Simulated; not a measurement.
# C_Zn (+2) in a 80-atom cell of CaZnC2O6 (R-3), part 2 of 3

Wanted: the geometry of C_Zn at charge +2 in CaZnC2O6 (R-3), and the states that it brings. We take a cell of 80 host atoms with 1 Zn taken out and 1 C put in.

Plane-wave PAW DFT, PBEsol; relaxation and single points of a defect supercell at fixed charge in a uniform background.

So far: The starting structure; Relaxing the atoms, PBEsol.

**3. Relaxing the atoms**

Level of this step: plane-wave PAW DFT, PBEsol; relaxation of all atoms of a defect supercell at fixed charge in a uniform background.

Random displacements of about 0.05 Å break the site symmetry at the start, so that the relaxation can reach a distorted minimum if there is one. Forces are taken at one point at (¼, ¼, ¼). The cell holds 2 electrons fewer than the neutral one, with a uniform background that keeps it neutral on the whole. The moment is locked at 2 μB to get this spin state; other moments, where tried, are runs of their own.

The mend: a small smearing, so that levels that cross can share an electron.

The input, qp2_M2.relax_smeared/input.yaml:

```yaml
crystal:
  lattice:
    - [4.80970327, 2.77688344, 10.62710257]
    - [-4.80970327, 2.77688344, 10.62710257]
    - [0.0, -5.55376699, 10.62710255]
  atoms:
    - { symbol: Ca, position: [0.0, 0.0, 0.0] }
    - { symbol: Zn, position: [0.25, 0.25, 0.25] }
    - { symbol: C, position: [0.37886208, 0.37886208, 0.37886208] }
    - { symbol: C, position: [0.12113792, 0.12113792, 0.12113792] }
    - { symbol: O, position: [0.36525568, 0.01819241, 0.25096024] }
    - { symbol: O, position: [0.25096024, 0.36525568, 0.01819241] }
    - { symbol: O, position: [0.01819241, 0.25096024, 0.36525568] }
    - { symbol: O, position: [0.13474432, 0.48180759, 0.24903976] }
    - { symbol: O, position: [0.24903976, 0.13474432, 0.48180759] }
    - { symbol: O, position: [0.48180759, 0.24903976, 0.13474432] }
    - { symbol: Ca, position: [0.0, 0.0, 0.5] }
    - { symbol: C, position: [0.25, 0.25, 0.75] }
    - { symbol: C, position: [0.37886208, 0.37886208, 0.87886208] }
    - { symbol: C, position: [0.12113792, 0.12113792, 0.62113792] }
    - { symbol: O, position: [0.36525568, 0.01819241, 0.75096024] }
    - { symbol: O, position: [0.25096024, 0.36525568, 0.51819241] }
    - { symbol: O, position: [0.01819241, 0.25096024, 0.86525568] }
    - { symbol: O, position: [0.13474432, 0.48180759, 0.74903976] }
    - { symbol: O, position: [0.24903976, 0.13474432, 0.98180759] }
    - { symbol: O, position: [0.48180759, 0.24903976, 0.63474432] }
    - { symbol: Ca, position: [0.0, 0.5, 0.0] }
    - { symbol: Zn, position: [0.25, 0.75, 0.25] }
    - { symbol: C, position: [0.37886208, 0.87886208, 0.37886208] }
    - { symbol: C, position: [0.12113792, 0.62113792, 0.12113792] }
    - { symbol: O, position: [0.36525568, 0.51819241, 0.25096024] }
    - { symbol: O, position: [0.25096024, 0.86525568, 0.01819241] }
    - { symbol: O, position: [0.01819241, 0.75096024, 0.36525568] }
    - { symbol: O, position: [0.13474432, 0.98180759, 0.24903976] }
    - { symbol: O, position: [0.24903976, 0.63474432, 0.48180759] }
    - { symbol: O, position: [0.48180759, 0.74903976, 0.13474432] }
    - { symbol: Ca, position: [0.0, 0.5, 0.5] }
    - { symbol: Zn, position: [0.25, 0.75, 0.75] }
    - { symbol: C, position: [0.37886208, 0.87886208, 0.87886208] }
    - { symbol: C, position: [0.12113792, 0.62113792, 0.62113792] }
    - { symbol: O, position: [0.36525568, 0.51819241, 0.75096024] }
    - { symbol: O, position: [0.25096024, 0.86525568, 0.51819241] }
    - { symbol: O, position: [0.01819241, 0.75096024, 0.86525568] }
    - { symbol: O, position: [0.13474432, 0.98180759, 0.74903976] }
    - { symbol: O, position: [0.24903976, 0.63474432, 0.98180759] }
    - { symbol: O, position: [0.48180759, 0.74903976, 0.63474432] }
    - { symbol: Ca, position: [0.5, 0.0, 0.0] }
    - { symbol: Zn, position: [0.75, 0.25, 0.25] }
    - { symbol: C, position: [0.87886208, 0.37886208, 0.37886208] }
    - { symbol: C, position: [0.62113792, 0.12113792, 0.12113792] }
    - { symbol: O, position: [0.86525568, 0.01819241, 0.25096024] }
    - { symbol: O, position: [0.75096024, 0.36525568, 0.01819241] }
    - { symbol: O, position: [0.51819241, 0.25096024, 0.36525568] }
    - { symbol: O, position: [0.63474432, 0.48180759, 0.24903976] }
    - { symbol: O, position: [0.74903976, 0.13474432, 0.48180759] }
    - { symbol: O, position: [0.98180759, 0.24903976, 0.13474432] }
    - { symbol: Ca, position: [0.5, 0.0, 0.5] }
    - { symbol: Zn, position: [0.75, 0.25, 0.75] }
    - { symbol: C, position: [0.87886208, 0.37886208, 0.87886208] }
    - { symbol: C, position: [0.62113792, 0.12113792, 0.62113792] }
    - { symbol: O, position: [0.86525568, 0.01819241, 0.75096024] }
    - { symbol: O, position: [0.75096024, 0.36525568, 0.51819241] }
    - { symbol: O, position: [0.51819241, 0.25096024, 0.86525568] }
    - { symbol: O, position: [0.63474432, 0.48180759, 0.74903976] }
    - { symbol: O, position: [0.74903976, 0.13474432, 0.98180759] }
    - { symbol: O, position: [0.98180759, 0.24903976, 0.63474432] }
    - { symbol: Ca, position: [0.5, 0.5, 0.0] }
    - { symbol: Zn, position: [0.75, 0.75, 0.25] }
    - { symbol: C, position: [0.87886208, 0.87886208, 0.37886208] }
    - { symbol: C, position: [0.62113792, 0.62113792, 0.12113792] }
    - { symbol: O, position: [0.86525568, 0.51819241, 0.25096024] }
    - { symbol: O, position: [0.75096024, 0.86525568, 0.01819241] }
    - { symbol: O, position: [0.51819241, 0.75096024, 0.36525568] }
    - { symbol: O, position: [0.63474432, 0.98180759, 0.24903976] }
    - { symbol: O, position: [0.74903976, 0.63474432, 0.48180759] }
    - { symbol: O, position: [0.98180759, 0.74903976, 0.13474432] }
    - { symbol: Ca, position: [0.5, 0.5, 0.5] }
    - { symbol: Zn, position: [0.75, 0.75, 0.75] }
    - { symbol: C, position: [0.87886208, 0.87886208, 0.87886208] }
    - { symbol: C, position: [0.62113792, 0.62113792, 0.62113792] }
    - { symbol: O, position: [0.86525568, 0.51819241, 0.75096024] }
    - { symbol: O, position: [0.75096024, 0.86525568, 0.51819241] }
    - { symbol: O, position: [0.51819241, 0.75096024, 0.86525568] }
    - { symbol: O, position: [0.63474432, 0.98180759, 0.74903976] }
    - { symbol: O, position: [0.74903976, 0.63474432, 0.98180759] }
    - { symbol: O, position: [0.98180759, 0.74903976, 0.63474432] }
  host:
    repeats: [2, 2, 2]
    atoms:
      - { symbol: Ca, position: [0.0, 0.0, 0.0] }
      - { symbol: Zn, position: [0.5, 0.5, 0.5] }
      # ... 8 more atoms of the perfect host
total_charge: 2
basis:
  ecutwfc: 420
  xc_grid: 2
hamiltonian:
  xc: pbesol
kpoints:
  mp_grid: { grid: [1, 1, 1], shift: [0.25, 0.25, 0.25] }
magnetization:
  spin_polarized: true
  initial_magnetization: 2
  spin_locking: { lock_magnetization: hard }
scf:
  occupations: { method: fermi_dirac, width: 0.01 }
  max_iter: 60
output:
  forces: true
  charged_corrections:
    epsilon: [3.38, 3.38, 2.61]
    static_epsilon: [10.54, 10.54, 8.61]
    defect_position: [0.25, 0.25, 0.75]
relax:
  f_tol: 0.02
  max_steps: 80
  random_displacement: { amplitude: 0.05, seed: 1661 }
checkpoint:
  write: "../qp2_M2.relax_smeared.run"
  compress: false
  write_wavefunctions: true
  write_every: 100000
```

Launch:

```bash
dft run input.yaml --threads 4 --pin off --max-ram 7536MiB --backend cpu --events-out ev --progress --plain --runs-dir out
```

Numbers of over 12 decimals in the logs are rounded to 6 here.

The program printed:

```text
[...]
Crystal: 80 atoms, lattice volume = 851.613 Å³
Basis set: ecut = 420 eV, 16631 PW (Γ), exchange–correlation on 162×162×162 points (8 copies of the dense FFT grid, shifted against one another)
Bands: 340, of which v1, the nominal top of the filled ones, is band 259 counted from 1 (258 counted from 0)
Symmetry: 1 space group operations
k-points: 1
[...]
Starting moments: Σ|m| = 2 μB on 80 of 80 sites
[...]
SCF iter   1: F=—  HF=-68517.209848 eV  |F-HF|=—  |Δ(HF+E_count)|=         —  Δρ=6.61e-2 (↑6.24e-2 ↓6.61e-2)  dr2=1.76e2  dr2_m=3.74e-1  M=2.000 μB ∫|m|=2.055 μB  β_m=0.30  ethr=3.10e-3  ⟨swp⟩=12.0  Hψ=3418  notcnv=0  defer=44
[...]
SCF iter  22: F=-68460.579084 eV  HF=-68460.579084 eV  |F-HF|=1.36e-7  |Δ(HF+E_count)|=   2.50e-9  Δρ=3.81e-6 (↑1.09e-6 ↓3.81e-6)  dr2=2.10e-7  dr2_m=2.39e-8  M=2.000 μB ∫|m|=2.242 μB  ethr=1.42e-10  ⟨swp⟩=2.0  Hψ=1116  notcnv=0
SCF 1 converged in 22 iterations: F = -68460.579084 eV  dr2 = 2.10e-7
[...]
relax step   1: F+E_penalty+E_count = -68460.57908407 eV  Δ(F+E_penalty+E_count) = +0.000e0 eV  max|allowed force component| = 4.958e0 eV/Å  Δτ_max = 0.0000 Å  (22 SCF iters, dr2 threshold 1.00e-5 eV, accepted)
[...]
relax step   2: F+E_penalty+E_count = -68462.03808604 eV  Δ(F+E_penalty+E_count) = -1.459e0 eV  max|allowed force component| = 2.188e0 eV/Å  Δτ_max = 0.1447 Å  (13 SCF iters, dr2 threshold 1.00e-4 eV, accepted)
relax step   3: F+E_penalty+E_count = -68463.64191551 eV  Δ(F+E_penalty+E_count) = -1.604e0 eV  max|allowed force component| = 1.944e0 eV/Å  Δτ_max = 0.2000 Å  (19 SCF iters, dr2 threshold 1.00e-4 eV, accepted)
relax step   4: F+E_penalty+E_count = -68464.48717684 eV  Δ(F+E_penalty+E_count) = -8.453e-1 eV  max|allowed force component| = 2.181e0 eV/Å  Δτ_max = 0.1687 Å  (18 SCF iters, dr2 threshold 1.00e-4 eV, accepted)
relax step   5: F+E_penalty+E_count = -68465.22771544 eV  Δ(F+E_penalty+E_count) = -7.405e-1 eV  max|allowed force component| = 4.521e0 eV/Å  Δτ_max = 0.1998 Å  (14 SCF iters, dr2 threshold 1.00e-4 eV, accepted)
relax step   6: F+E_penalty+E_count = -68466.23730063 eV  Δ(F+E_penalty+E_count) = -1.010e0 eV  max|allowed force component| = 2.281e0 eV/Å  Δτ_max = 0.2000 Å  (13 SCF iters, dr2 threshold 1.00e-4 eV, accepted)
relax step   7: F+E_penalty+E_count = -68466.60124343 eV  Δ(F+E_penalty+E_count) = -3.639e-1 eV  max|allowed force component| = 3.585e-1 eV/Å  Δτ_max = 0.2000 Å  (12 SCF iters, dr2 threshold 1.00e-4 eV, accepted)
relax step   8: F+E_penalty+E_count = -68466.43950946 eV  Δ(F+E_penalty+E_count) = +1.617e-1 eV  max|allowed force component| = 8.568e-1 eV/Å  Δτ_max = 0.1760 Å  (17 SCF iters, dr2 threshold 8.03e-6 eV, rejected (line search))
relax step   9: F+E_penalty+E_count = -68466.70684597 eV  Δ(F+E_penalty+E_count) = -1.056e-1 eV  max|allowed force component| = 1.514e-1 eV/Å  Δτ_max = 0.0880 Å  (25 SCF iters, accepted)
relax step  10: F+E_penalty+E_count = -68466.71586951 eV  Δ(F+E_penalty+E_count) = -9.024e-3 eV  max|allowed force component| = 1.100e-1 eV/Å  Δτ_max = 0.1000 Å  (17 SCF iters, dr2 threshold 1.43e-6 eV, accepted)
relax step  11: F+E_penalty+E_count = -68466.72423986 eV  Δ(F+E_penalty+E_count) = -8.370e-3 eV  max|allowed force component| = 1.000e-1 eV/Å  Δτ_max = 0.0376 Å  (17 SCF iters, dr2 threshold 2.16e-6 eV, accepted)
relax step  12: F+E_penalty+E_count = -68466.72613274 eV  Δ(F+E_penalty+E_count) = -1.893e-3 eV  max|allowed force component| = 2.136e-2 eV/Å  Δτ_max = 0.0155 Å  (13 SCF iters, dr2 threshold 5.28e-6 eV, accepted)
SCF iter   1: F=—  HF=-68466.726028 eV  |F-HF|=—  |Δ(HF+E_count)|=         —  Δρ=4.78e-4 (↑3.43e-4 ↓4.78e-4)  dr2=3.14e-3  dr2_m=2.32e-4  M=2.000 μB ∫|m|=2.150 μB  β_m=0.30  ethr=5.82e-6  ⟨swp⟩=6.0  Hψ=1876  notcnv=0  defer=150
[...]
SCF iter  15: F=-68466.726356 eV  HF=-68466.726356 eV  |F-HF|=1.31e-8  |Δ(HF+E_count)|=   5.18e-9  Δρ=8.12e-7 (↑3.05e-7 ↓8.12e-7)  dr2=1.76e-8  dr2_m=1.07e-9  M=2.000 μB ∫|m|=2.150 μB  ethr=1.06e-11  ⟨swp⟩=2.0  Hψ=1667  notcnv=0
SCF 13 converged in 15 iterations: F = -68466.726356 eV  dr2 = 1.76e-8
relax step  13: F+E_penalty+E_count = -68466.72635625 eV  Δ(F+E_penalty+E_count) = -2.235e-4 eV  max|allowed force component| = 1.971e-2 eV/Å  Δτ_max = 0.0058 Å  (15 SCF iters, accepted)
NSCF: frozen V_eff on 1 k-points
the band table was solved once a step of the walk had ended and its energy, with any forces and stress, was formed, with the checks that follow a solve (2594 applications of the Hamiltonian). They found nothing against the state; [...]
SCF converged after 15 iterations
Stability checked in part: among states of this total moment the steps that led to this state did not find it unstable. No probe was made; neither looks for a lower state of another moment (fixed_total_moment; see scf.lower_state_search)
Magnetization: 2.0000 μB (260.0000 up, 258.0000 down)
Absolute magnetization: 2.1546 μB (∫|ρ↑−ρ↓|, with the PAW one-centre terms)
[...]
Per-site moments (μB) at R_I (Å): [(6.347683842546815e-5, 0.962919), (0.012074, 0.853050), (0.00339188, 0.510452), [... 77 left out ...]
Free energy (F): -68466.726356 eV
[...]
Internal energy: -68466.711570 eV  (E = F + TS)
E sigma→0 (E₀):  -68466.718963 eV
Entropy (-TS):   -0.014786 eV (-0.185 meV/atom)
Fermi energy:    5.956422 (↑ 7.909249, ↓ 5.511517) eV
[...]
--- Forces (eV/Å), atoms counted from 1 ---
  atom   1  Ca    -0.00179413    -0.00259905    -0.00110579
  atom   2  Zn    -0.00110681    -0.00192774     0.00125477
  atom   3  C     -0.00252090     0.00209817    -0.00707507
  [... 8 atoms left out ...]
  atom  12  C      0.00981437    -0.00008197     0.01971309
  [... 2 atoms left out ...]
  atom  15  O     -0.00017415     0.00128468    -0.00128846
  atom  16  O     -0.00655259    -0.00127035    -0.01285684
  atom  17  O     -0.00462811    -0.00570081    -0.01530192
  atom  18  O     -0.00051052     0.00296663     0.00186973
  atom  19  O      0.00001060    -0.00095567     0.00099474
  atom  20  O     -0.00041087    -0.00103717     0.00134155
  [... 32 atoms left out ...]
  atom  53  C      0.00540538     0.00129673     0.00236684
  atom  54  C      0.00002978     0.00164315    -0.00149185
  [... 26 atoms left out ...]
  max |Σ_I F_I| component: 6.67e-5 eV/Å
[...]
--- Band table (eV) ---
[...]
--- Relaxed structure (13 steps of the walk, 12 accepted, 0 SCFs on fresh bases) ---
  F+E_penalty+E_count = -68466.72635625 eV   max|allowed force component| = 1.971e-2 eV/Å
  atoms:
    - { symbol: Ca, position: [0.005793, 0.004354, -0.007029] }
    - { symbol: Zn, position: [0.256376, 0.247287, 0.246764] }
    - { symbol: C, position: [0.365311, 0.376167, 0.404134] }
    [... 8 atoms left out ...]
    - { symbol: C, position: [0.178283, 0.334582, 0.706317] }
    [... 2 atoms left out ...]
    - { symbol: O, position: [0.353687, -0.010307, 0.756987] }
    - { symbol: O, position: [0.209553, 0.383386, 0.549256] }
    - { symbol: O, position: [0.056316, 0.274065, 0.827097] }
    - { symbol: O, position: [0.137969, 0.456023, 0.732900] }
    - { symbol: O, position: [0.246483, 0.141372, 1.001861] }
    - { symbol: O, position: [0.508212, 0.239815, 0.657354] }
    [... 32 atoms left out ...]
    - { symbol: C, position: [0.890079, 0.392150, 0.853246] }
    - { symbol: C, position: [0.633911, 0.113210, 0.631225] }
    [... 26 atoms left out ...]
```

Elapsed: 5.1 min, on 4 threads of Intel Xeon 6975P-C (Granite Rapids), shared host; peak memory 3.5 GiB; 20 min of CPU time.

The steps of the relaxation:

| step | energy less that of the first step (eV) | largest force component (eV/Å) |
| --- | --- | --- |
| 1 | 0.0000 | 4.9576 |
| 2 | -1.4590 | 2.1878 |
| 3 | -3.0628 | 1.9435 |
| 4 | -3.9081 | 2.1814 |
| 5 | -4.6486 | 4.5210 |
| 6 | -5.6582 | 2.2811 |
| 7 | -6.0222 | 0.3585 |
| 8 | -5.8604 | 0.8568 |
| 9 | -6.1278 | 0.1514 |
| 10 | -6.1368 | 0.1100 |
| 11 | -6.1452 | 0.1000 |
| 12 | -6.1470 | 0.0214 |
| 13 | -6.1473 | 0.0197 |

Relaxation step 8 was tried and not accepted.

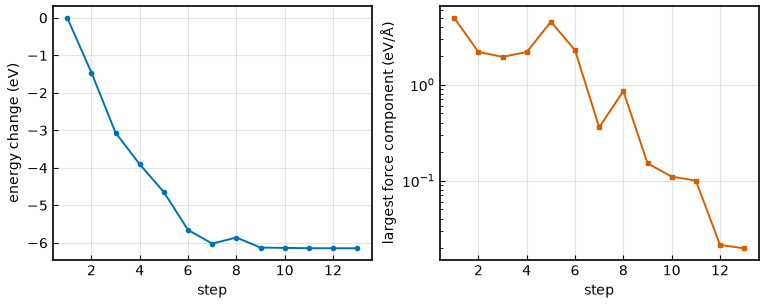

Energy and largest force along the relaxation.

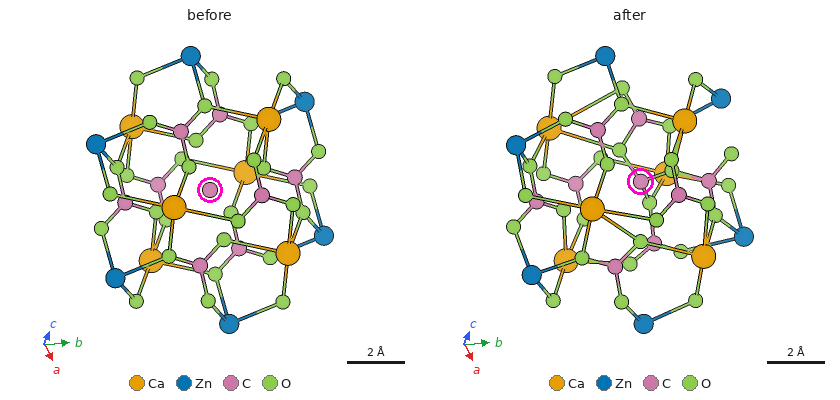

Before and after: the atoms that start within 5 Å of the centre. C12, which moves most, is ringed if it is among them.

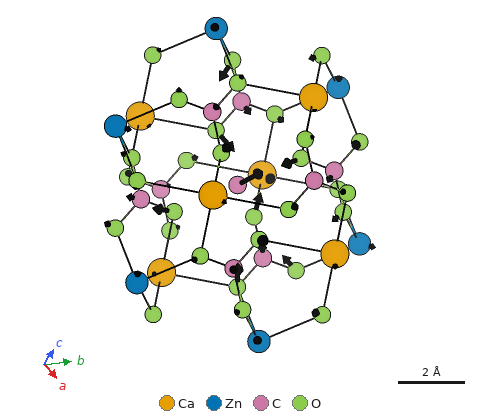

Displacements in the relaxation from the typed sites near the centre, exaggerated, the mean shift taken out; the longest in the cell stands for 0.87 Å.

The atoms that moved most (Å, from the sites as typed, ahead of the random displacement, the mean shift of all atoms taken out):

```csv
atom,dx,dy,dz,length
C12,-0.754,0.277,-0.332,0.869
O47,-0.113,-0.391,0.248,0.477
O20,0.169,-0.080,0.418,0.458
O17,0.070,0.380,0.241,0.455
O18,0.137,0.025,-0.416,0.438
O15,0.079,-0.146,-0.366,0.402
O46,0.281,0.177,-0.205,0.390
O16,-0.289,-0.239,0.078,0.383
```

The largest force component ends at 0.0197 eV/Å, within the tolerance of 0.02 eV/Å. The energy fell by 6.15 eV, counted from the randomly displaced start.

Neighbours of C12 at the end:

```csv
atom,distance (Å)
O16,1.369
O17,1.380
O18,1.386
C53,2.383
C34,2.431
C3,2.540
O75,2.637
O29,2.896
O15,2.902
```

Among the atoms that came to bonding distance: O16–C12 1.37 Å (from 2.10); O17–C12 1.38 Å (from 2.10); O18–C12 1.39 Å (from 2.10).

(Continued in part 3 of 3.)

[Logs are printed without paths, hosts, clocks, repeated set-up lines and the standing remarks that a program may print on its own settings, such as how far it seeks lower states.]

[Hosts, paths, dates, database ids (printed as entryN), source tags and the programs' standing remarks are cut or masked in the printed files.]

[A defect's name tells the site on which it was built; relaxed atoms can leave that site.]

[For some hosts the program warned that the k-mesh of the response run may be too coarse for force constants and the static dielectric constant; such warnings are not shown here.]
